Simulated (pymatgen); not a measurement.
# Diffraction lines of LiMnAs

LiMnAs is tetragonal, space group P4/nmm (No. 129). What is shown is a simulation from the crystal structure: Cu Kα₁ radiation (1.5406 Å), from 0° to 80°, kinematic theory, B factors of 0.6 to 0.8 Å². Lines under 1 % of the strongest are left out. Each line is drawn as a peak 0.32° wide.

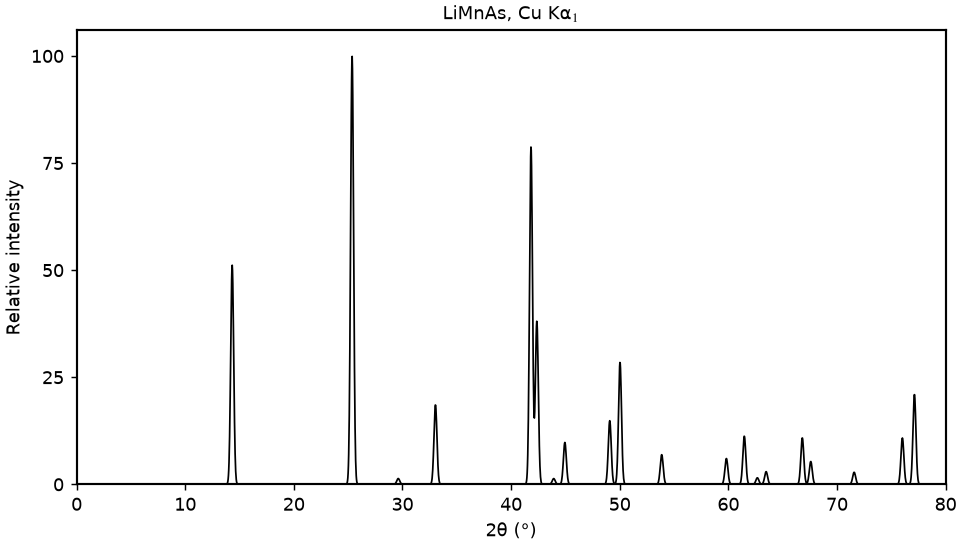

## Questions

1. Which spacing of lattice planes gives the strongest line?
2. Where would the line at 42.37° stand with Cr Kα radiation (2.291 Å)?
3. (200) stands at 42.37° and (001) at 14.32°. What are a and c of this tetragonal cell?

## Answers

1. d = λ / (2 sin θ) = 1.5406 / (2 × sin 12.680°) = 3.509 Å; the planes are (101).
2. The spacing stays at 2.131 Å, so sin θ = 2.291 / (2 × 2.131) = 0.5373 and 2θ = 65.0°.
3. (200) gives a = d√(h² + k²) = 2.131 × 2.000 = 4.26 Å; (001) gives c = d = 6.179 Å.

The run (pymatgen, X-ray powder pattern, LiMnAs) took 1.3 s on 1 thread of Arm Neoverse V2, shared host.
